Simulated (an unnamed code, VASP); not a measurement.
# YCuAs2 in two plane-wave programs

Wanted: the spread between two codes on one cell, functional and k mesh.

Calculated with the unnamed code; plane waves, with VASP 6.6.1 beside it; single point at LDA.

**1. Starting point**

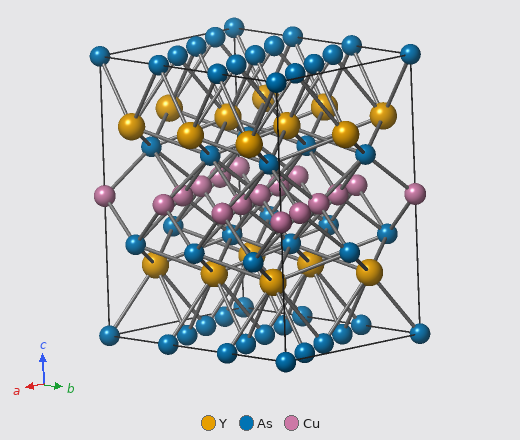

Start, viewed slightly off an axis; yttrium orange, arsenic blue, copper pink. Bonds to atoms that aren't drawn are left out. Some periodic images of atoms are drawn too.

The cell holds 48 atoms: 12 Y, 24 As and 12 Cu. Its edges and angles: a = 8.599 Å, b = 11.537 Å, c = 9.573 Å, α = 90.0°, β = 90.0°, γ = 63.4°. It derives from YCuAs2.

Coordinates:

```xyz
48
Lattice="7.6910 3.8455 0.0000 0.0000 11.5366 0.0000 0.0000 0.0000 9.5728" Properties=species:S:1:pos:R:3 pbc="T T T"
Y     0.0000    1.9228    7.3108
Y     0.0000    5.7683    7.3108
Y     0.0000    9.6138    7.3108
Y     3.8455    5.7683    7.3108
Y     3.8455    9.6138    7.3108
Y     3.8455    1.9228    7.3108
Y     1.9228   11.5366    2.2619
Y     1.9228    3.8455    2.2619
Y     1.9228    7.6910    2.2619
Y     5.7683    3.8455    2.2619
Y     5.7683    7.6910    2.2619
Y     5.7683   11.5366    2.2619
As    1.9228   11.5366    6.3057
As    1.9228    3.8455    6.3057
As    1.9228    7.6910    6.3057
As    5.7683    3.8455    6.3057
As    5.7683    7.6910    6.3057
As    5.7683   11.5366    6.3057
As    0.0000    1.9228    3.2671
As    0.0000    5.7683    3.2671
As    0.0000    9.6138    3.2671
As    3.8455    5.7683    3.2671
As    3.8455    9.6138    3.2671
As    3.8455    1.9228    3.2671
As    1.9228    1.9228    0.0000
As    1.9228    5.7683    0.0000
As    1.9228    9.6138    0.0000
As    5.7683    5.7683    0.0000
As    5.7683    9.6138    0.0000
As    5.7683   13.4593    0.0000
As    0.0000    0.0000    0.0000
As    0.0000    3.8455    0.0000
As    0.0000    7.6910    0.0000
As    3.8455    3.8455    0.0000
As    3.8455    7.6910    0.0000
As    3.8455   11.5366    0.0000
Cu    1.9228    1.9228    4.7864
Cu    1.9228    5.7683    4.7864
Cu    1.9228    9.6138    4.7864
Cu    5.7683    5.7683    4.7864
Cu    5.7683    9.6138    4.7864
Cu    5.7683   13.4593    4.7864
Cu    0.0000    0.0000    4.7864
Cu    0.0000    3.8455    4.7864
Cu    0.0000    7.6910    4.7864
Cu    3.8455    3.8455    4.7864
Cu    3.8455    7.6910    4.7864
Cu    3.8455   11.5366    4.7864
```

**2. VASP: single point, LDA**

A single point gives forces, pressure and levels at one fixed geometry, so differences don't come from the geometry; what else differs is listed under the comparison.

Lines of VASP's logs that name or quote its potential files are left out.

The input, INCAR:

```
SYSTEM = YCuAs2
PREC = Normal
ENCUT = 300
EDIFF = 1E-05
NELM = 120
ISMEAR = 1
SIGMA = 0.2
LREAL = Auto
ALGO = Fast
GGA = CA
LORBIT = 11
LWAVE = .FALSE.
LCHARG = .FALSE.
KPAR = 4
```

The input, POSCAR:

```
YCuAs2
1.0
    7.6910375160      3.8455187580      0.0000000000
    0.0000000000     11.5365562740      0.0000000000
    0.0000000000      0.0000000000      9.5727569725
Y As Cu
12 24 12
Direct
    0.0000000000      0.1666666667      0.7637100677
    0.0000000000      0.5000000000      0.7637100677
    0.0000000000      0.8333333333      0.7637100677
    0.5000000000      0.3333333333      0.7637100677
    0.5000000000      0.6666666667      0.7637100677
    0.5000000000      0.0000000000      0.7637100677
    0.2500000000      0.9166666667      0.2362899323
    0.2500000000      0.2500000000      0.2362899323
    0.2500000000      0.5833333333      0.2362899323
    0.7500000000      0.0833333333      0.2362899323
    0.7500000000      0.4166666667      0.2362899323
    0.7500000000      0.7500000000      0.2362899323
    0.2500000000      0.9166666667      0.6587125563
    0.2500000000      0.2500000000      0.6587125563
    0.2500000000      0.5833333333      0.6587125563
    0.7500000000      0.0833333333      0.6587125563
    0.7500000000      0.4166666667      0.6587125563
    0.7500000000      0.7500000000      0.6587125563
    0.0000000000      0.1666666667      0.3412874437
    0.0000000000      0.5000000000      0.3412874437
    0.0000000000      0.8333333333      0.3412874437
    0.5000000000      0.3333333333      0.3412874437
    0.5000000000      0.6666666667      0.3412874437
    0.5000000000      0.0000000000      0.3412874437
    0.2500000000      0.0833333333      0.0000000000
    0.2500000000      0.4166666667      0.0000000000
    0.2500000000      0.7500000000      0.0000000000
    0.7500000000      0.2500000000      0.0000000000
    0.7500000000      0.5833333333      0.0000000000
    0.7500000000      0.9166666667      0.0000000000
    0.0000000000      0.0000000000      0.0000000000
    0.0000000000      0.3333333333      0.0000000000
    0.0000000000      0.6666666667      0.0000000000
    0.5000000000      0.1666666667      0.0000000000
    0.5000000000      0.5000000000      0.0000000000
    0.5000000000      0.8333333333      0.0000000000
    0.2500000000      0.0833333333      0.5000000000
    0.2500000000      0.4166666667      0.5000000000
    0.2500000000      0.7500000000      0.5000000000
    0.7500000000      0.2500000000      0.5000000000
    0.7500000000      0.5833333333      0.5000000000
    0.7500000000      0.9166666667      0.5000000000
    0.0000000000      0.0000000000      0.5000000000
    0.0000000000      0.3333333333      0.5000000000
    0.0000000000      0.6666666667      0.5000000000
    0.5000000000      0.1666666667      0.5000000000
    0.5000000000      0.5000000000      0.5000000000
    0.5000000000      0.8333333333      0.5000000000
```

The input, KPOINTS:

```
Automatic mesh
0
Gamma
3 3 3
0 0 0
```

Potentials, in the order of the species: Y_sv, As and Cu (LDA family, release 64).

Command:

```sh
$ mpirun -np 4 vasp_std
```

Numbers of over 12 decimals in the logs are rounded to 6 here.

Output:

```text
[banner, memory and clock lines left out]
running    4 mpi-ranks, on    1 nodes
[...]
LDA part: xc-table for (Slater(with rela. corr.)+CA(PZ))
 , standard interpolation
 POSCAR, INCAR and KPOINTS ok, starting setup
[...]
entering main loop
       N       E                     dE             d eps       ncg     rms          rms(c)
DAV:   1     0.329612512677E+04    0.32961E+04   -0.10900E+05  4600   0.121E+03
DAV:   2     0.207872472848E+03   -0.30883E+04   -0.29730E+04  4732   0.402E+02
DAV:   3    -0.276791207880E+03   -0.48466E+03   -0.45660E+03  6152   0.163E+02
DAV:   4    -0.333162317900E+03   -0.56371E+02   -0.54756E+02  7664   0.647E+01
[...]
RMM:  11    -0.312448046228E+03    0.27651E-01   -0.10857E+00  8621   0.200E+00    0.309E+00
RMM:  12    -0.312434589385E+03    0.13457E-01   -0.56867E-01  8287   0.994E-01    0.103E+00
RMM:  13    -0.312441679211E+03   -0.70898E-02   -0.25137E-01  8414   0.955E-01    0.427E-01
WARNING in EDDRMM: call to ZHEGV failed, returncode =   6  3     70
[...]
RMM:  17    -0.312457126730E+03   -0.75200E-04   -0.25042E-02  8659   0.234E-01    0.199E-01
RMM:  18    -0.312457920737E+03   -0.79401E-03   -0.14082E-02  8551   0.183E-01    0.138E-01
RMM:  19    -0.312458349992E+03   -0.42926E-03   -0.56164E-03  8601   0.996E-02    0.850E-02
RMM:  20    -0.312458696813E+03   -0.34682E-03   -0.36631E-03  8199   0.732E-02    0.675E-02
RMM:  21    -0.312458852094E+03   -0.15528E-03   -0.17799E-03  8053   0.537E-02    0.241E-02
WARNING in EDDRMM: call to ZHEGV failed, returncode =   6  3     70
RMM:  22    -0.312458959803E+03   -0.10771E-03   -0.11338E-03  7712   0.410E-02    0.279E-02
RMM:  23    -0.312459007659E+03   -0.47856E-04   -0.56055E-04  7618   0.331E-02    0.587E-03
RMM:  24    -0.312459045384E+03   -0.37725E-04   -0.39655E-04  7233   0.253E-02    0.116E-02
RMM:  25    -0.312459065761E+03   -0.20377E-04   -0.21363E-04  6941   0.202E-02    0.473E-03
WARNING in EDDRMM: call to ZHEGV failed, returncode =   6  3     90
WARNING in EDDRMM: call to ZHEGV failed, returncode =   6  3     78
RMM:  26    -0.312459077651E+03   -0.11889E-04   -0.12629E-04  6062   0.170E-02    0.250E-03
WARNING in EDDRMM: call to ZHEGV failed, returncode =   8  4    162
RMM:  27    -0.312459083877E+03   -0.62259E-05   -0.71402E-05  5762   0.149E-02
   1 F= -.31245908E+03 E0= -.31246432E+03  d E =0.157180E-01
```

Hardware: 4 MPI ranks of AMD EPYC 7R43 (Zen 3), shared host.

From OUTCAR (step 2):

```text
  Total       -9.8983327     -6.8566822      1.9667272      1.5858009      0.0000000      0.0000000
  in kB      -18.6712966    -12.9338093      3.7098518      2.9913077      0.0000000      0.0000000
  external PRESSURE =      -9.2984180 kB  Pullay stress =       0.0000000 kB

 POSITION                                       TOTAL-FORCE (eV/Angst)
 -----------------------------------------------------------------------------------
      0.00000      1.92276      7.31081         0.000000     -0.000000     -0.291941
      0.00000      5.76828      7.31081        -0.000000     -0.000000     -0.291941
      0.00000      9.61380      7.31081         0.000000      0.000000     -0.291941
      3.84552      5.76828      7.31081         0.000000      0.000000     -0.291941
      3.84552      9.61380      7.31081         0.000000      0.000000     -0.291941
      3.84552      1.92276      7.31081         0.000000     -0.000000     -0.291941
      1.92276     11.53656      2.26195         0.000000     -0.000000      0.291941
      1.92276      3.84552      2.26195         0.000000      0.000000      0.291941
      1.92276      7.69104      2.26195         0.000000     -0.000000      0.291941
      5.76828      3.84552      2.26195         0.000000     -0.000000      0.291941
      5.76828      7.69104      2.26195         0.000000      0.000000      0.291941
      5.76828     11.53656      2.26195         0.000000     -0.000000      0.291941
      1.92276     11.53656      6.30570         0.000000      0.000000      0.079578
      1.92276      3.84552      6.30570         0.000000      0.000000      0.079578
[...]
-----------------------------------------------------------------------------------
    total drift:                                0.000000      0.000000      0.000001

  FREE ENERGIE OF THE ION-ELECTRON SYSTEM (eV)
  ---------------------------------------------------
  free  energy   TOTEN  =      -312.4590838766 eV

  energy  without entropy=     -312.4748018445  energy(sigma->0) =     -312.46432320

[... 3 further parts left out ...]
[key lines of the parts left out:]
E-fermi :   6.3281
```

The run ends at a pressure of -0.93 GPa, with forces up to 0.29 eV/Å.

(Part 1 of 2 ends here.)

[Lines on the potential files, build, host, timing and source positions are cut from VASP's logs without a mark.]

[Logs are printed without paths, hosts, clocks, repeated set-up lines and the standing remarks that a program may print on its own settings, such as how far it seeks lower states.]

[Hosts, paths, dates, database ids (printed as entryN), source tags and the programs' standing remarks are cut or masked in the printed files.]
